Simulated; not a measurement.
# LiF (Fm-3m):V_Li, thermodynamic levels from a 54-atom cell

Wanted: the transition levels of a vacancy in LiF (Fm-3m), from a cell of 54 host atoms with 1 Li taken out.

Calculated with an electronic-structure code; place-levels on PBEsol runs: charge-transition levels and formation energies with image-charge correction and potential alignment at the atomic sites; PAW set soft_1.

## 1. Starting point

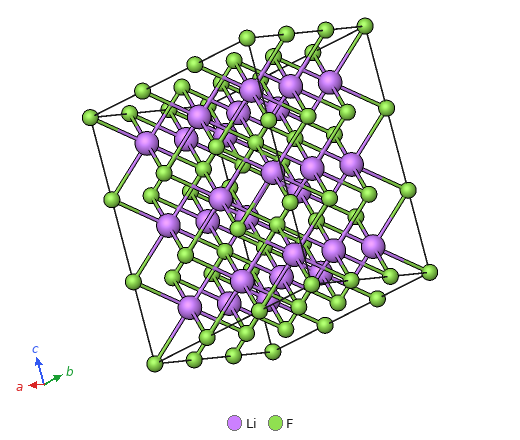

The cell as given, slightly off an axis (lithium purple, fluorine green). Bonds to atoms that aren't drawn are left out. Some periodic images of atoms are drawn too.

The cell holds 53 atoms: 26 Li and 27 F. Cell: a = 8.627 Å, b = 8.627 Å, c = 8.627 Å, α = 60.0°, β = 60.0°, γ = 60.0°. It derives from LiF (space group Fm-3m). Nearest the centre at fractional (0.667, 0.667, 0.333): F28 at 2.03 Å, F32 at 2.03 Å, F44 at 2.03 Å, F34 at 2.03 Å, F50 at 2.03 Å, F46 at 2.03 Å, Li9 at 2.88 Å, Li21 at 2.88 Å.

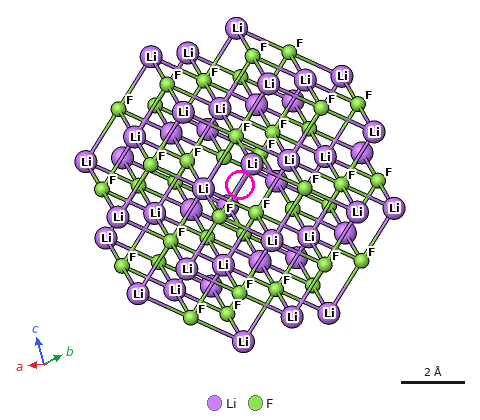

The atoms within 5 Å of the centre. A ring marks the centre wherever it is empty.

As a file:

```xyz
53
Lattice="0.0000 6.1000 6.1000 6.1000 0.0000 6.1000 6.1000 6.1000 0.0000" Properties=species:S:1:pos:R:3 pbc="T T T"
Li    0.0000    0.0000    0.0000
F     2.0333    2.0333    2.0333
Li    2.0333    2.0333    0.0000
F     4.0667    4.0667    2.0333
Li    4.0667    4.0667    0.0000
F     6.1000    6.1000    2.0333
Li    2.0333    0.0000    2.0333
F     4.0667    2.0333    4.0667
Li    4.0667    2.0333    2.0333
F     6.1000    4.0667    4.0667
Li    6.1000    4.0667    2.0333
F     8.1334    6.1000    4.0667
Li    4.0667    0.0000    4.0667
F     6.1000    2.0333    6.1000
Li    6.1000    2.0333    4.0667
F     8.1334    4.0667    6.1000
Li    8.1334    4.0667    4.0667
F    10.1667    6.1000    6.1000
Li    0.0000    2.0333    2.0333
F     2.0333    4.0667    4.0667
Li    2.0333    4.0667    2.0333
F     4.0667    6.1000    4.0667
Li    4.0667    6.1000    2.0333
F     6.1000    8.1334    4.0667
Li    2.0333    2.0333    4.0667
F     4.0667    4.0667    6.1000
Li    4.0667    4.0667    4.0667
F     6.1000    6.1000    6.1000
Li    6.1000    6.1000    4.0667
F     8.1334    8.1334    6.1000
Li    4.0667    2.0333    6.1000
F     6.1000    4.0667    8.1334
Li    6.1000    4.0667    6.1000
F     8.1334    6.1000    8.1334
Li    8.1334    6.1000    6.1000
F    10.1667    8.1334    8.1334
Li    0.0000    4.0667    4.0667
F     2.0333    6.1000    6.1000
Li    2.0333    6.1000    4.0667
F     4.0667    8.1334    6.1000
Li    4.0667    8.1334    4.0667
F     6.1000   10.1667    6.1000
Li    2.0333    4.0667    6.1000
F     4.0667    6.1000    8.1334
Li    4.0667    6.1000    6.1000
F     6.1000    8.1334    8.1334
Li    6.1000    8.1334    6.1000
F     8.1334   10.1667    8.1334
Li    4.0667    4.0667    8.1334
F     6.1000    6.1000   10.1667
F     8.1334    8.1334   10.1667
Li    8.1334    8.1334    8.1334
F    10.1667   10.1667   10.1667
```

Screening for the image-charge correction: ε∞ = 2.09, ε0 = 9.46, from a response run on this crystal (DFPT, PBEsol) at that run's own cell.

The relaxed host is scaled by +1.5 % along all axes; the dielectric constants are those of the unstrained host.

The cell's shortest repeat is 8.6 Å.

## 2. What was run first

Levels follow from differences of total energies between charge states, each relaxed by itself.

Random displacements of about 0.05 Å break the site symmetry at the start, so that the relaxation can reach a distorted minimum if there is one. Forces are taken at one point at (¼, ¼, ¼). The cell holds 1 electron more than the neutral one, with a uniform background that keeps it neutral on the whole.

The sampling was tested on the host first: at the k-points planned (1x1x1 shifted 0.25 0.25 0.25) its energy lies 0.005 eV an atom from the dense-mesh value, under the bound of 0.02 eV set for this test; that bounds the host's error, not the defect's.

One of the inputs; charge, spin and start change from state to state.

Input file qm1.relax/input.yaml:

```yaml
crystal:
  lattice:
    - [0.0, 2.03334326, 2.03334326]
    - [2.03334326, 0.0, 2.03334326]
    - [2.03334326, 2.03334326, 0.0]
  atoms:
    - { symbol: Li, position: [0.0, 0.0, 0.0] }
    - { symbol: F, position: [0.5, 0.5, 0.5] }
  supercell: [3, 3, 3]
  defects: [{ vacancy: 50 }]
total_charge: -1
basis:
  ecutwfc: 420
  xc_grid: 2
hamiltonian:
  xc: pbesol
  pseudopotentials: { kind: paw, paw: { folder: soft_1 }, xc_functional: pbe }
kpoints:
  mp_grid: { grid: [1, 1, 1], shift: [0.25, 0.25, 0.25] }
scf:
  occupations: { method: fixed }
  max_iter: 80
output:
  forces: true
  charged_corrections: { epsilon: 2.09, static_epsilon: 9.46 }
relax:
  f_tol: 0.02
  max_steps: 80
  random_displacement: { amplitude: 0.05, seed: 5932 }
checkpoint:
  write: "../qm1.relax.run"
  compress: false
  write_wavefunctions: true
  write_every: 100000
```

Started as:

```
dft run input.yaml --threads 4 --pin off --max-ram 7536MiB --backend cpu --events-out ev --progress --plain --runs-dir out
```

The relaxed structure is kept and the sampling changed to a 2×2×2 shifted mesh.

The run of this state that the levels use, under PBEsol:

Input file qm1.point/input.yaml:

```yaml
crystal:
  checkpoint: "../qm1.relax.run"
  host: checkpoint
total_charge: -1
basis:
  ecutwfc: 420
  xc_grid: 2
hamiltonian:
  xc: pbesol
  pseudopotentials: { kind: paw, paw: { folder: soft_1 }, xc_functional: pbe }
kpoints:
  mp_grid: { grid: [2, 2, 2], shift: [0.5, 0.5, 0.5] }
scf:
  occupations: { method: fermi_dirac, width: 0.01 }
  max_iter: 80
output:
  forces: true
  eigenvalues: true
  charged_corrections:
    epsilon: 2.09
    static_epsilon: 9.46
    defect_position: [0.666667, 0.666667, 0.333333]
  eigenstates: { localisation: true }
  populations: true
  band_densities: [{ bands: [v1, v1] }, { bands: [c1, c1] }]
  write_density: true
  write_potential: true
  volumetric_format: npy
checkpoint:
  read: "../qm1.relax.run"
  write: "../qm1.point.run"
  compress: false
  write_wavefunctions: false
  write_every: 100000
```

Relaxations under PBEsol at one point at (¼, ¼, ¼); times on 4 threads of Arm Neoverse V1, shared host:

```csv
charge,moment (μB),occupations,outcome,steps,largest displacement against the far atoms (Å),time
−1,0,fixed,converged,4,0.12,18 s
0,1,fixed,not converged,-,-,44 s
0,1,fermi-dirac,converged,5,0.12,81 s
+1,0,fixed,not converged,-,-,20 s
+1,0,fermi-dirac,converged,4,0.13,29 s
+1,2,fixed,converged,5,0.13,89 s
```

Single points under PBEsol at a 2×2×2 shifted mesh; times on 4 threads of Arm Neoverse V1, shared host:

| charge | moment (μB) | occupations | outcome | time |
| --- | --- | --- | --- | --- |
| −1 | 0 | fermi-dirac | converged | 32 s |
| 0 | 1 | fermi-dirac | converged | 83 s |
| +1 | 0 | fermi-dirac | converged | 33 s |
| +1 | 2 | fermi-dirac | converged | 93 s |

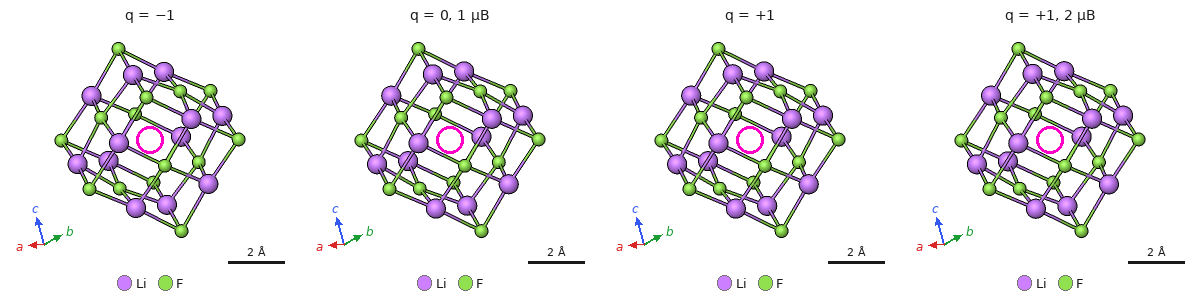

The structures near the centre after relaxation with PBEsol, by charge. A ring marks the centre wherever it is empty.

Distances (Å) from the ideal centre to the nearest atoms after relaxation with PBEsol:

```
charge  moment (μB)      1.      2.      3.      4.      5.      6.
    −1            0  F 2.15  F 2.15  F 2.15  F 2.16  F 2.16  F 2.16
     0            1  F 2.14  F 2.15  F 2.15  F 2.16  F 2.16  F 2.16
    +1            0  F 2.14  F 2.15  F 2.15  F 2.16  F 2.16  F 2.16
    +1            2  F 2.15  F 2.15  F 2.15  F 2.16  F 2.16  F 2.16
```

## 3. Placing the levels, PBEsol

A charged cell interacts with its images and the background, and its potential has another zero than the host's. place-levels removes the first by a point-charge model, screened by the static dielectric constant since the ions have relaxed around the charge, and the second by comparing potentials at atoms far from the defect.

The host is a run of the defect-free crystal in the same cutoffs, grids and k-points, so that basis and sampling errors cancel in part in the differences. The host is run in a cell of 2 atoms on a matching mesh. Its band edges are searched through the zone by a band path, so the gap is smaller than, or equal to, that on the mesh. Chemical potentials are energies per atom of Li (bcc), run with the same functional and cutoff.

Input file levels.point.yaml:

```yaml
host:
  run: host.point.run
states: [qm1.point.run, q0_M1.point.run, qp1.point.run, qp1_M2.point.run]
geometry_from:
  qm1.point.run: qm1.relax.run
  q0_M1.point.run: q0_M1.relax_smeared.run
  qp1.point.run: qp1.relax_smeared.run
  qp1_M2.point.run: qp1_M2.relax.run
chemical_potentials:
  Li:
    energy: -202.997011
    dataset: <sha256 of the dataset>
epsilon: 2.09
static_epsilon: 9.46
vertical:
  - { from: qm1.point.run, to: qm1.point_neutral.run }
  - { from: qp1.point.run, to: qp1.point_neutral.run }
  - { from: qp1_M2.point.run, to: qp1_M2.point_neutral.run }
```

Started as:

```
dft place-levels levels.point.yaml -- --threads 4 --pin off --max-ram 7536MiB
```

Numbers of over 12 decimals in the logs are rounded to 6 here.

Output:

```text
[... repeated set-up lines and file paths are left out, and long positions are rounded to six places ...]
(+1/0) 0.000 eV above the valence edge (-0.112 eV without the band-filling correction), 8.669 eV under the conduction edge
(0/-1) 0.320 eV above the valence edge, 8.350 eV under the conduction edge
formation energy of charge +1: +6.749 eV with the Fermi level at the valence edge
formation energy of charge 0: +6.749 eV with the Fermi level at the valence edge
formation energy of charge -1: +7.069 eV with the Fermi level at the valence edge
vertical -1 to 0: no energy, since no alignment is typed
  the change from vertical[0].from (qm1.point.run) to vertical[0].to (qm1.point_neutral.run): by its potential at epsilon 2.09 it stands at 0.666 0.662 0.337, with an rms radius of about 4.5 Å (2.6 2.6 2.6 Å across the planes of the cell's vectors); [...]
vertical +1 to 0: no energy, since no alignment is typed
  the change from vertical[1].from (qp1.point.run) to vertical[1].to (qp1.point_neutral.run): by its potential at epsilon 2.09 it stands at 0.663 0.667 0.333, with an rms radius of about 5.7 Å (3.3 3.3 3.3 Å across the planes of the cell's vectors); [...]
vertical +1 to 0: no energy, since no alignment is typed
  the change from vertical[2].from (qp1_M2.point.run) to vertical[2].to (qp1_M2.point_neutral.run): by its potential at epsilon 2.09 it stands at 0.666 0.666 0.332, with an rms radius of about 4.8 Å (2.8 2.8 2.8 Å across the planes of the cell's vectors); [...]
  edges by pbesol, gap 8.669 eV; the host is sampled to repeats of 17.25 Å
  the defect's cells are sampled to repeats of 17.25 Å, like sampling
  charge +1: -26967.7495 eV with its correction of -0.127 eV, at epsilon 9.46, aligned at sites: -0.4129 eV, mean over 21 atomic sites at or beyond 4.31 Å from the defect at [0.6667, 0.6667, 0.3333], with -0.000000 for the charge's moments and without [...]
  states[3] (qp1_M2.point.run): levels filled in part (TS 0.010 eV): its energy is of no whole electron's
  charge 0: +0.000 eV for its dipole among its images, +0.000 omitted
  states[1] (q0_M1.point.run): levels filled in part (TS 0.007 eV): its energy is of no whole electron's
  charge -1: -26966.2550 eV with its correction of +0.419 eV, at epsilon 9.46, aligned at sites: -0.1332 eV, mean over 21 atomic sites at or beyond 4.31 Å from the defect at [0.6667, 0.6667, 0.3333], with +0.000000 for the charge's moments and without [...]
  charge +1: states[2] (qp1.point.run) stands 0.036 eV higher, with a moment of 0.00 μB against 2.00
  states[2] (qp1.point.run): levels filled in part (TS 0.018 eV): its energy is of no whole electron's
  of states[3] (qp1_M2.point.run): it parts from the run at its places by a charge that spreads by about 2.8 Å along one vector (1.2 Å or more is wide), by its potential at epsilon 2.09, taken for that of held ions (one typed too small widens it), where the [...]
  of states[1] (q0_M1.point.run): its alignment with the host at atomic sites is doubtful: the cell is too small to show whether the defect's potential has decayed: take a larger one
  of states[0] (qm1.point.run): it parts from the run at its places by a charge that spreads by about 2.6 Å along one vector (1.2 Å or more is wide), by its potential at epsilon 2.09, taken for that of held ions (one typed too small widens it), where the cell [...]
  of states[2] (qp1.point.run): it parts from the run at its places by a charge that spreads by about 3.3 Å along one vector (1.2 Å or more is wide), by its potential at epsilon 2.09, taken for that of held ions (one typed too small widens it), where the cell [...]
  of vertical[0].from (qm1.point.run): it parts from the run at its places by a charge that spreads by about 2.6 Å along one vector (1.2 Å or more is wide), by its potential at epsilon 2.09, taken for that of held ions (one typed too small widens it), where [...]
  vertical[0].to (qm1.point_neutral.run): levels filled in part (TS 0.007 eV): its energy is of no whole electron's
  vertical[1].from (qp1.point.run): levels filled in part (TS 0.018 eV): its energy is of no whole electron's
  of vertical[1].from (qp1.point.run): it parts from the run at its places by a charge that spreads by about 3.3 Å along one vector (1.2 Å or more is wide), by its potential at epsilon 2.09, taken for that of held ions (one typed too small widens it), where [...]
  vertical[1].to (qp1.point_neutral.run): levels filled in part (TS 0.007 eV): its energy is of no whole electron's
  vertical[2].from (qp1_M2.point.run): levels filled in part (TS 0.010 eV): its energy is of no whole electron's
  of vertical[2].from (qp1_M2.point.run): it parts from the run at its places by a charge that spreads by about 2.8 Å along one vector (1.2 Å or more is wide), by its potential at epsilon 2.09, taken for that of held ions (one typed too small widens it), [...]
  vertical[2].to (qp1_M2.point_neutral.run): levels filled in part (TS 0.008 eV): its energy is of no whole electron's
```

Run time: 0.55 s. Hardware: 4 threads of Arm Neoverse V1, shared host.

Levels between the charges placed, in eV above the valence top:

```csv
,gap (eV),(+1/0),(0/−1)
PBEsol,8.67,0.00,0.32
```

Corrections by state:

```
charge  moment (μB)  image terms and alignment (eV)  band filling (eV)  ε used  over the lowest of its charge, as the program ranks them, band filling apart (eV)
    +1          2.0                          -0.127             -0.112    9.46                                                                              0.000
     0          1.0                           0.000                  -       -                                                                              0.000
    −1          0.0                           0.419                  -    9.46                                                                              0.000
    +1          0.0                          -0.143                  -    9.46                                                                              0.036
```

The charged structures listed were also run neutral, and place-levels reads from each pair, by the potential or the spins, how wide the charge is by which they differ; that can be the carrier of either run.

```csv
charge,rms radius (Å),spread where it is widest against the cell (Å),wide from (Å),reading
+1,4.8,2.78,1.22,wide
−1,4.5,2.61,1.22,wide
```

The neutral runs of these pairs need not share the spin of the lowest neutral state, and very wide values only mean spread over the cell.

From the program's caveats on the states, each cut to its opening words:

- charge +1 (2 μB): it parts from the run at its places by a charge that spreads by about 2.8 Å along one vector (1.2 Å or more is wide), by its potential at epsilon 2.09, taken [...]
- charge +1 (2 μB): a band-filling correction moves a carrier to the host's band edge, which changes its energy by -0.112 eV
- charge +1 (2 μB), 0 (1 μB), −1, +1: its alignment with the host at atomic sites is doubtful: the cell is too small to show whether the defect's potential has decayed: take a larger one
- charge −1: it parts from the run at its places by a charge that spreads by about 2.6 Å along one vector (1.2 Å or more is wide), by its potential at epsilon 2.09, taken [...]
- charge +1: it parts from the run at its places by a charge that spreads by about 3.3 Å along one vector (1.2 Å or more is wide), by its potential at epsilon 2.09, taken [...]

The host's formation energy from the elements is -2.953 eV per atom at this strain; it sets how far the chemical potentials can move.

Limit set by the element alone; other compounds of these elements are not counted. Chemical potentials from the elements' reference states: F 0.00 eV, Li -5.91 eV. Formation energy by charge state (F-rich; gap 8.67 eV):

```
charge  at valence top (eV)  at conduction bottom (eV)  correction included (eV)
    +1                 0.84                       9.51                     -0.24
     0                 0.84                       0.84                      0.00
    −1                 1.16                      -7.51                      0.42
```

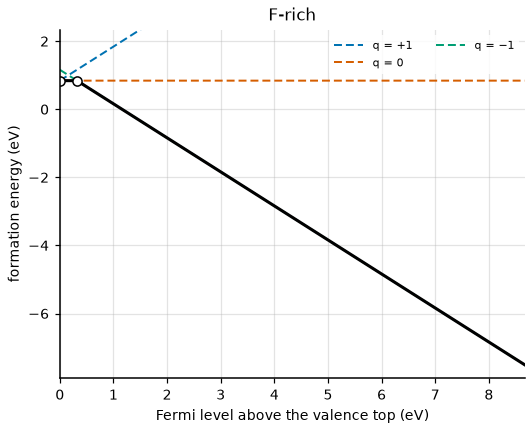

Formation energy against Fermi level; the thick line follows the lowest charge state and circles mark the transition levels.

Limit set by the element alone; other compounds of these elements are not counted. Chemical potentials from the elements' reference states: Li 0.00 eV, F -5.91 eV. Formation energies (Li-rich), with the Fermi level at the valence top and at the conduction bottom (gap 8.67 eV):

```csv
charge,at valence top (eV),at conduction bottom (eV),correction included (eV)
+1,6.75,15.42,-0.24
0,6.75,6.75,0.00
−1,7.07,-1.60,0.42
```

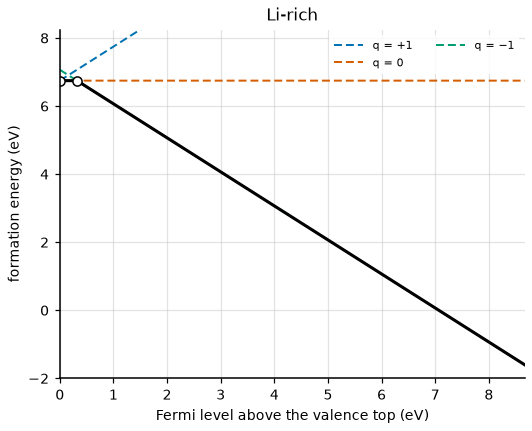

Formation energy against Fermi level; the thick line follows the lowest charge state and circles mark the transition levels.

The charge transition levels (eV, zero at the valence-band top of the host):

|  | conduction bottom | valence top |
| --- | --- | --- |
| V_Li | 8.67 | 0.00 |

```csv
,level,energy (eV)
V_Li,(+1/0),0.00
V_Li,(0/−1),0.32
```

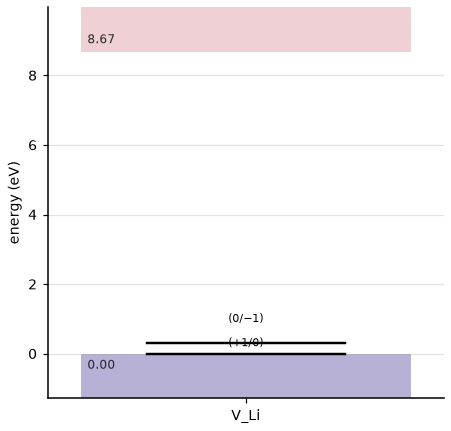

Charge transition levels. Shaded: valence and conduction bands.

## 4. What came out

| Item | Value |
| --- | --- |
| gap of the host | 8.67 eV (PBEsol) |
| level (plus 1/0) | 0.00 eV above the valence top (-0.11 eV above the valence top without the band-filling term) |
| level (0/minus 1) | 0.32 eV above the valence top |
| lowest of the charges placed, just above the valence top (0.02 eV) | 0 |
| lowest of the charges placed, just below the conduction bottom (0.02 eV) | −1 |
| lowest formation energy at mid-gap of the charges run, F-rich | -3.17 eV |
| lowest formation energy at mid-gap of the charges run, Li-rich | 2.73 eV |

Of the charges placed (−1, 0 and +1), the lowest changes at 0.32 eV (0/−1) above the valence top, in a gap of 8.67 eV. (0/−1) lies nearer to a band edge than the share of the finite-size correction in it (0.42 eV), and that correction holds for a localised charge alone. Charges below −1 were not placed, so these runs say nothing of levels that involve them. States placed: +1 at 2 μB and 0 μB; 0 at 1 μB; −1 at 0 μB. Other spin states or structures, where not listed, weren't placed. The program finds carriers beyond a band edge of the host and adds a band-filling term at charge +1 (-0.11 eV); steps to such a charge show no bound level, and a defect level inside a band would be read the same way. The program doubts the alignment of potentials for at least one state, a sign that the cell is small. What this leaves open: the images are only 8.6 Å apart; PBEsol makes the gap too small and tends to spread out bound carriers; where a gas molecule sets a chemical potential or the host's formation energy, its binding is uncorrected.

[Logs are printed without paths, hosts, clocks, repeated set-up lines and the standing remarks that a program may print on its own settings, such as how far it seeks lower states.]

[Hosts, paths, dates, database ids (printed as entryN), source tags and the programs' standing remarks are cut or masked in the printed files.]

[Where a table of states has a column of steps, it counts the stored structures, which are thinned; the runs took as many ionic steps or more.]

[A defect's name tells the site on which it was built; relaxed atoms can leave that site.]

[For some hosts the program warned that the k-mesh of the response run may be too coarse for force constants and the static dielectric constant; such warnings are not shown here.]
